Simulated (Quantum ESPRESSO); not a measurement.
# CsBr (Pm-3m): zone-centre phonons, part 2 of 2

Aim: the zone-centre modes of CsBr (Pm-3m).

Quantum ESPRESSO 7.5; DFT LDA, scalar-relativistic, plane waves, PseudoDojo norm-conserving pseudopotentials.

So far. Step 2 (A first look): A gap of 4.1 eV opens on this mesh, so the crystal is taken as an insulator; the start stands at -1.7 GPa. Step 4 (Self-consistent run for the response): The cell stands at -0.008 GPa, close enough for phonons. The relaxed cell has a = 4.138 Å (conventional setting).

The database entry behind the starting cell differs from later determinations by our own check (0.1 to 0.3 % short, probably kX units), so it need not match the best structure at ambient conditions.

## Step 5: Zone-centre response

At q = 0 one unit cell holds all displacements; symmetry groups them into irreducible representations that are solved one by one. The response to a field gives ε∞ and the Born charges, which polar modes need.

Contents of ph.in:

```
phonons
&inputph
   prefix = 'x'
   outdir = './tmp'
   fildyn = 'g.dyn'
   tr2_ph = 1.0d-18
   epsil = .true.
/
0.000000000000 0.000000000000 0.000000000000
```

Command:

```sh
$ OMP_NUM_THREADS=1 mpirun -n 4 ph.x -nk 4 -in ph.in > ph.out
```

The program printed:

```text
[banners, grids, parts of the stress and lines that vanish by symmetry left out]
[banner, memory and clock lines left out]
Program PHONON v.7.5

     ./tmp/x.save/

     IMPORTANT: XC functional enforced from input :
     Exchange-correlation= PW
                           (   1   4   0   0   0   0   0)
     Any further DFT definition will be discarded
     Please, verify this is what you really want

     G-vector sticks info

     Reading collected, re-writing distributed wavefunctions in ./tmp/

     Number and degeneracy of irreps per q-point
       N         xq(1)         xq(2)         xq(3)   N irreps
       1   0.000000000   0.000000000   0.000000000       2
        3   3

     Calculation of q =    0.0000000   0.0000000   0.0000000

     phonons

     bravais-lattice index     =            1
     lattice parameter (alat)  =       7.8190  a.u.
     unit-cell volume          =     478.0239 (a.u.)^3
     number of atoms/cell      =            2
     number of atomic types    =            2
     kinetic-energy cut-off    =      48.0000  Ry
     charge density cut-off    =     192.0000  Ry
     convergence threshold     =      1.0E-18
     beta                      =       0.7000
     number of iterations used =            4
     Exchange-correlation= PW
                           (   1   4   0   0   0   0   0)

     celldm(1)=    7.81898  celldm(2)=    0.00000  celldm(3)=    0.00000
     celldm(4)=    0.00000  celldm(5)=    0.00000  celldm(6)=    0.00000

     crystal axes: (cart. coord. in units of alat)
               a(1) = (  1.0000  0.0000  0.0000 )
               a(2) = (  0.0000  1.0000  0.0000 )
               a(3) = (  0.0000  0.0000  1.0000 )

     reciprocal axes: (cart. coord. in units 2 pi/alat)
               b(1) = (  1.0000  0.0000  0.0000 )
               b(2) = (  0.0000  1.0000  0.0000 )
               b(3) = (  0.0000  0.0000  1.0000 )

     Atoms inside the unit cell:

     Cartesian axes

     site n.  atom      mass           positions (alat units)
        1  Cs    132.9055   tau(    1) = (    0.00000    0.00000    0.00000  )
        2  Br     79.9040   tau(    2) = (    0.50000    0.50000    0.50000  )

     Computing dynamical matrix for
                    q = (   0.0000000   0.0000000   0.0000000 )

     49 Sym.Ops. (with q -> -q+G )

     G cutoff =  297.3317  (  21559 G-vectors)     FFT grid: ( 36, 36, 36)
     number of k points=    20
                       cart. coord. in units 2pi/alat
        k(    1) = (   0.0000000   0.0000000   0.0000000), wk =   0.0092593
        k(    2) = (   0.0000000   0.0000000   0.1666667), wk =   0.0555556
        k(    3) = (   0.0000000   0.0000000   0.3333333), wk =   0.0555556
        [... further k-points left out ...]

     PseudoPot. # 1 for Cs read from file:
     ./pseudo/Cs.upf
     Pseudo is Norm-conserving + core correction, Zval =  9.0
     Using radial grid of 2328 points,  8 beta functions with:
                l(1) =   0
                l(2) =   0
                l(3) =   1
                l(4) =   1
                l(5) =   2
                l(6) =   2
                l(7) =   3
                l(8) =   3

     PseudoPot. # 2 for Br read from file:
     ./pseudo/Br.upf
     Pseudo is Norm-conserving + core correction, Zval =  7.0
     Using radial grid of 1084 points,  6 beta functions with:
                l(1) =   0
                l(2) =   0
                l(3) =   1
                l(4) =   1
                l(5) =   2
                l(6) =   2

     Mode symmetry, O_h (m-3m)  point group:

     Electric field:
     Dielectric constant
     Born effective charges as d Force / d E

     Atomic displacements:
     There are    2 irreducible representations

     Representation     1      3 modes -  To be done

     Representation     2      3 modes -  To be done

     Alpha used in Ewald sum =   1.9000

     Electric Fields Calculation

      iter #   1   av.it.:   5.7
      thresh= 1.000E-02 alpha_mix =  0.700 |ddv_scf|^2 =  2.290E-07

      iter #   2   av.it.:  11.6
      thresh= 4.785E-05 alpha_mix =  0.700 |ddv_scf|^2 =  1.618E-08

      iter #   3   av.it.:  11.2
      thresh= 1.272E-05 alpha_mix =  0.700 |ddv_scf|^2 =  2.269E-10

      iter #   4   av.it.:  11.3
      thresh= 1.506E-06 alpha_mix =  0.700 |ddv_scf|^2 =  2.326E-11

      iter #   5   av.it.:  11.1
      thresh= 4.823E-07 alpha_mix =  0.700 |ddv_scf|^2 =  3.735E-13

      iter #   6   av.it.:  11.2
      thresh= 6.111E-08 alpha_mix =  0.700 |ddv_scf|^2 =  1.190E-15

      iter #   7   av.it.:  11.6
      thresh= 3.450E-09 alpha_mix =  0.700 |ddv_scf|^2 =  5.047E-17

      iter #   8   av.it.:  11.7
      thresh= 7.104E-10 alpha_mix =  0.700 |ddv_scf|^2 =  3.330E-20

     End of electric fields calculation

          Dielectric constant in cartesian axis

          (       3.392103364       0.000000000       0.000000000 )
          (       0.000000000       3.392103364       0.000000000 )
          (       0.000000000       0.000000000       3.392103364 )

          Effective charges (d Force / dE) in cartesian axis without acoustic sum rule applied (asr)

           atom    1  Cs    Mean Z*:        1.33025
      Ex  (        1.33025        0.00000        0.00000 )
      Ey  (        0.00000        1.33025        0.00000 )
      Ez  (        0.00000        0.00000        1.33025 )
           atom    2  Br    Mean Z*:       -1.33474
      Ex  (       -1.33474        0.00000        0.00000 )
      Ey  (        0.00000       -1.33474        0.00000 )
      Ez  (        0.00000        0.00000       -1.33474 )

          Effective charges Sum: Mean:       -0.00449
             -0.00449        0.00000        0.00000
              0.00000       -0.00449        0.00000
              0.00000        0.00000       -0.00449

          Effective charges (d Force / dE) in cartesian axis with asr applied:
           atom    1  Cs    Mean Z*:        1.33250
      E*x (        1.33250        0.00000        0.00000 )
      E*y (        0.00000        1.33250        0.00000 )
      E*z (        0.00000        0.00000        1.33250 )
           atom    2  Br    Mean Z*:       -1.33250
      E*x (       -1.33250        0.00000        0.00000 )
      E*y (        0.00000       -1.33250        0.00000 )
      E*z (        0.00000        0.00000       -1.33250 )

     Representation #   1 modes #   1   2   3

     Self-consistent Calculation

      iter #   1   av.it.:   4.9
      thresh= 1.000E-02 alpha_mix =  0.700 |ddv_scf|^2 =  3.094E-07

      iter #   2   av.it.:  11.1
      thresh= 5.562E-05 alpha_mix =  0.700 |ddv_scf|^2 =  5.422E-08

      iter #   3   av.it.:  11.1
      thresh= 2.329E-05 alpha_mix =  0.700 |ddv_scf|^2 =  3.578E-10

      iter #   4   av.it.:  11.5
      thresh= 1.892E-06 alpha_mix =  0.700 |ddv_scf|^2 =  1.203E-11

      iter #   5   av.it.:  11.6
      thresh= 3.468E-07 alpha_mix =  0.700 |ddv_scf|^2 =  3.720E-13

      iter #   6   av.it.:  11.3
      thresh= 6.099E-08 alpha_mix =  0.700 |ddv_scf|^2 =  5.628E-16

[...]
End of self-consistent calculation

     Convergence has been achieved

     Representation #   2 modes #   4   5   6

     Self-consistent Calculation

[...]
iter #   2   av.it.:  11.1
      thresh= 5.634E-05 alpha_mix =  0.700 |ddv_scf|^2 =  5.512E-08

      iter #   3   av.it.:  11.1
      thresh= 2.348E-05 alpha_mix =  0.700 |ddv_scf|^2 =  4.090E-10

      iter #   4   av.it.:  11.0
      thresh= 2.022E-06 alpha_mix =  0.700 |ddv_scf|^2 =  1.136E-11

      iter #   5   av.it.:  11.6
      thresh= 3.370E-07 alpha_mix =  0.700 |ddv_scf|^2 =  1.125E-13

      iter #   6   av.it.:  11.4
      thresh= 3.355E-08 alpha_mix =  0.700 |ddv_scf|^2 =  4.785E-16

      iter #   7   av.it.:  11.0
      thresh= 2.187E-09 alpha_mix =  0.700 |ddv_scf|^2 =  3.422E-17

      iter #   8   av.it.:  11.4
      thresh= 5.850E-10 alpha_mix =  0.700 |ddv_scf|^2 =  2.308E-19

     End of self-consistent calculation

     Convergence has been achieved

     Number of q in the star =    1
     List of q in the star:
          1   0.000000000   0.000000000   0.000000000

          Dielectric constant in cartesian axis

          (       3.392103364       0.000000000       0.000000000 )
          (       0.000000000       3.392103364       0.000000000 )
          (       0.000000000       0.000000000       3.392103364 )

          Effective charges (d Force / dE) in cartesian axis without acoustic sum rule applied (asr)

           atom    1  Cs    Mean Z*:        1.33025
      Ex  (        1.33025        0.00000        0.00000 )
      Ey  (        0.00000        1.33025        0.00000 )
      Ez  (        0.00000        0.00000        1.33025 )
           atom    2  Br    Mean Z*:       -1.33474
      Ex  (       -1.33474        0.00000        0.00000 )
      Ey  (        0.00000       -1.33474        0.00000 )
      Ez  (        0.00000        0.00000       -1.33474 )

          Effective charges Sum: Mean:       -0.00449
             -0.00449        0.00000        0.00000
              0.00000       -0.00449        0.00000
              0.00000        0.00000       -0.00449

          Effective charges (d Force / dE) in cartesian axis with asr applied:
           atom    1  Cs    Mean Z*:        1.33250
      E*x (        1.33250        0.00000        0.00000 )
      E*y (        0.00000        1.33250        0.00000 )
      E*z (        0.00000        0.00000        1.33250 )
           atom    2  Br    Mean Z*:       -1.33250
      E*x (       -1.33250        0.00000        0.00000 )
      E*y (        0.00000       -1.33250        0.00000 )
      E*z (        0.00000        0.00000       -1.33250 )

     Diagonalizing the dynamical matrix

     q = (    0.000000000   0.000000000   0.000000000 )

 **************************************************************************
     freq (    1) =       0.013849 [THz] =       0.461944 [cm-1]
     freq (    2) =       0.013849 [THz] =       0.461944 [cm-1]
     freq (    3) =       0.013849 [THz] =       0.461944 [cm-1]
     freq (    4) =       2.449654 [THz] =      81.711666 [cm-1]
     freq (    5) =       2.449654 [THz] =      81.711666 [cm-1]
     freq (    6) =       2.449654 [THz] =      81.711666 [cm-1]
 **************************************************************************

     Mode symmetry, O_h (m-3m)  point group:

     freq (   1-   3) =          0.5  [cm-1]   --> T_1u G_15  G_4- I
     freq (   4-   6) =         81.7  [cm-1]   --> T_1u G_15  G_4- I
```

Run time: 23 s. Hardware: 4 MPI ranks of Intel Xeon 6975P-C (Granite Rapids), shared host.

Read from the output:

* miss of the charge sum rule: 0.004490 e
* largest acoustic frequency at the zone centre before the sum rule: 0.46 cm⁻¹
* highest optical zone-centre mode (no LO-TO term): 81.71 cm⁻¹
* lowest optical zone-centre mode: 81.71 cm⁻¹
* mean high-frequency dielectric constant: 3.392
* largest Born charge in size (third of the trace): 1.335 e

Born charge (rows field, columns displacement), before the sum rule (e), principal values of the symmetric part by kind of site:

```tsv
atom	atoms with these values	low	middle	high	mean
Cs1	1	1.33	1.33	1.33	1.33
Br2	1	-1.33	-1.33	-1.33	-1.33
```

In full for Br2:

```
-1.33  0.00  0.00
 0.00 -1.33  0.00
 0.00  0.00 -1.33
```

High-frequency dielectric tensor:

```
3.39 0.00 0.00
0.00 3.39 0.00
0.00 0.00 3.39
```

The acoustic modes at Γ come out as far as 0.5 cm⁻¹ from zero, where they should vanish, a small numerical error; the Born charges miss their sum rule by 0.0045 e, which is good.

## Step 6: Zone-centre analysis

A rigid shift of the crystal must cost nothing, but grids and finite bases break this; the acoustic sum rule is imposed before the matrix is diagonalised again. With Born charges the intensities follow, and the static dielectric tensor.

Contents of dynmat.in:

```
&input
   fildyn = 'g.dyn'
   asr = 'simple'
   fileig = 'dynmat.eig'
   lperm = .true.
/
```

Command:

```sh
$ dynmat.x -in dynmat.in > dynmat.out
```

The program printed:

```text
[banner, memory and clock lines left out]
Program DYNMAT v.7.5

     Reading Dynamical Matrix from file g.dyn
     ...Force constants read
     ...epsilon and Z* read
     A direction for q was not specified:TO-LO splitting will be absent

     Polarizability (A^3 units)
     multiply by 0.556369 for Clausius-Mossotti correction
        13.484134    0.000000    0.000000
         0.000000   13.484134    0.000000
         0.000000    0.000000   13.484134

     IR activities are in (D/A)^2/amu units

# mode   [cm-1]    [THz]      IR
    1     -0.00   -0.0000    0.0000
    2     -0.00   -0.0000    0.0000
    3     -0.00   -0.0000    0.0000
    4     81.71    2.4496    0.8209
    5     81.71    2.4496    0.8209
    6     81.71    2.4496    0.8209

Electronic dielectric permittivity tensor (relative, adimensional)
         3.392103    0.000000    0.000000
         0.000000    3.392103    0.000000
         0.000000    0.000000    3.392103

 ... with zone-center polar mode contributions
         7.093985    0.000000    0.000000
         0.000000    7.093985    0.000000
         0.000000    0.000000    7.093985
```

Wall time 0.66 s (1 thread).

Read from the output:

```yaml
mean_static_dielectric_constant: 7.094
```

Unit eigenvectors of the mass-weighted matrix after the sum rule; no LO-TO term. Modes at Γ, with each element's share of the kinetic energy:

```tsv
mode	frequency (cm⁻¹)	symmetry	Cs %	Br %
1	0.0	acoustic	62	38
2	0.0	acoustic	62	38
3	0.0	acoustic	62	38
4	81.7	T1u	38	62
5	81.7	T1u	38	62
6	81.7	T1u	38	62
```

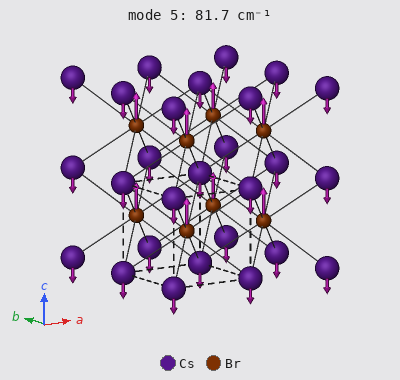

Displacement patterns of mode 5 at Γ; arrows are exaggerated. 2×2×2 cells are drawn. Some periodic images of atoms are drawn too.

Degenerate modes summed, no LO-TO term. Lines of the infrared spectrum (strongest = 100):

```tsv
position (cm⁻¹)	lines merged	label	IR intensity, relative
82	3	T1u	100
```

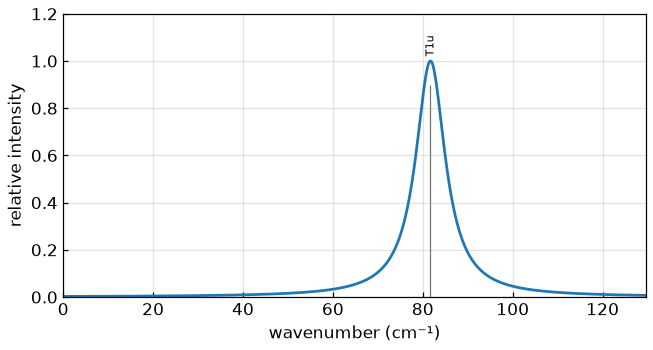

The infrared spectrum, broadened with Lorentzians of width 8 cm⁻¹; bars mark the lines.

Static dielectric tensor (ions relaxed, fixed cell):

```
7.09 0.00 0.00
0.00 7.09 0.00
0.00 0.00 7.09
```

The rule moves no optical mode by more than 0.1 cm⁻¹.

## Step 7: The LO-TO splitting (1 0 0)

A longitudinal polar mode sets up a macroscopic field that stiffens it; the term hangs on the direction from which q goes to zero.

Contents of dynmat.in:

```
&input
   fildyn = 'g.dyn'
   asr = 'simple'
   fileig = 'dynmat.eig'
   q(1) = 1.0
   q(2) = 0.0
   q(3) = 0.0
/
```

Command:

```sh
$ dynmat.x -in dynmat.in > dynmat.out
```

The program printed:

```text
[banner, memory and clock lines left out]
Program DYNMAT v.7.5

     Reading Dynamical Matrix from file g.dyn
     ...Force constants read
     ...epsilon and Z* read

     Polarizability (A^3 units)
     multiply by 0.556369 for Clausius-Mossotti correction
        13.484134    0.000000    0.000000
         0.000000   13.484134    0.000000
         0.000000    0.000000   13.484134

     IR activities are in (D/A)^2/amu units

# mode   [cm-1]    [THz]      IR
    1     -0.00   -0.0000    0.0000
    2     -0.00   -0.0000    0.0000
    3      0.00    0.0000    0.0000
    4     81.71    2.4496    0.8209
    5     81.71    2.4496    0.8209
    6    118.17    3.5425    0.8209
```

Wall time 0.64 s (1 thread).

Numbers from this step:

```yaml
highest_mode_moved_by_the_lo_to_term: 118.2 cm⁻¹
```

Zone-centre frequencies as printed; negative means imaginary. Modes:

```tsv
mode	frequency (cm⁻¹)
1	0
2	0
3	0
4	81.71
5	81.71
6	118.2
```

The field moves one mode, from 82 to 118 cm⁻¹; the others stay.

## Step 8: Summary of results

| Item | Value |
| --- | --- |
| space group after relaxation | Pm-3m |
| volume per atom | 35.4 Å³ |
| gap on the k-mesh | 4.53 eV |
| highest optical zone-centre mode (no LO-TO term) | 81.7 cm⁻¹ |
| highest mode moved by the LO-TO term | 118.2 cm⁻¹ |
| mean high-frequency dielectric constant | 3.39 |
| largest Born charge in size (third of the trace) | 1.33 e |
| mean static dielectric constant | 7.09 |
| imaginary optical modes at the zone centre (no q mesh in this session) | none |

At the LDA level the optical modes of CsBr (Pm-3m) at the zone centre (no LO-TO term) lie at 82 cm⁻¹. Along the directions run, the highest mode that the macroscopic field moves lies at 118 cm⁻¹. Lattice motion raises the mean dielectric constant from 3.392 to 7.094. The Born charge of Br is -1.335 e against a formal charge of -1, somewhat above it. The Lyddane-Sachs-Teller relation holds: (ωLO/ωTO)² is 2.09 and ε₀/ε∞ is 2.09. Left out of this account: PBE with PseudoDojo NC, since it is gradient-corrected and no frozen-mode check or second program bears its response out; PBEsol with PseudoDojo NC, since it is gradient-corrected and no frozen-mode check or second program bears its response out. What is said of the levels holds for those shown. These are harmonic frequencies at zero temperature: anharmonic shifts and linewidths and thermal expansion are left out. Spin-orbit coupling is left out, which can matter for the heavy elements here.

[Host names and launcher messages were left out of these logs when they were recorded.]

[Logs are printed without paths, hosts, clocks, repeated set-up lines and the standing remarks that a program may print on its own settings, such as how far it seeks lower states.]

[Hosts, paths, dates, database ids (printed as entryN), source tags and the programs' standing remarks are cut or masked in the printed files.]
